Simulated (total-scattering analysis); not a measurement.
# Pair distribution function of disordered Ge

600 atoms of disordered Ge at 1400 K were simulated by classical molecular dynamics, Tersoff potential (Tersoff, Phys. Rev. B 39, 5566 (1989)). The density is 5.37 g/cm³. All curves are averages over 8.0 ps. How it was made: 600 atoms placed at random at 5.4 g/cm³, melted at 3200 K for 8 ps, cooled at 100 K/ps.

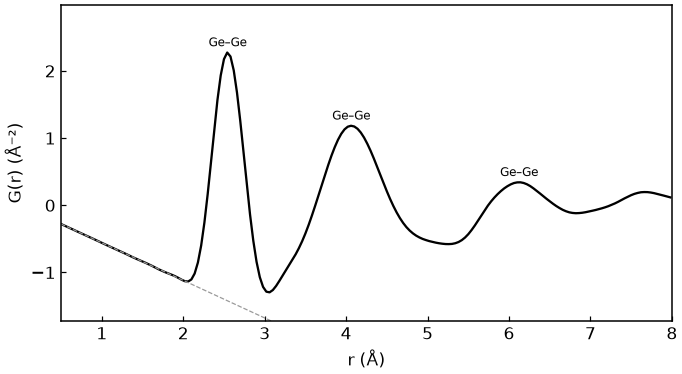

The first peak marks the nearest neighbours, whose g(r) is highest at 2.51 Å; up to the first minimum of g(r), at 3.00 Å, there are 4.4 of them. At small r no two atoms meet, and G(r) follows −4πρ₀r (dashed) with ρ₀ = 0.0445 atoms per Å³. Measured curves are checked by that slope. The curve includes the broadening of a measurement up to Q = 18 Å⁻¹ with a Lorch window.

Run time: 88 s on 1 thread of Arm Neoverse V2, shared host (LAMMPS, dynamics of 77101 steps in all, Ge, 600 atoms).
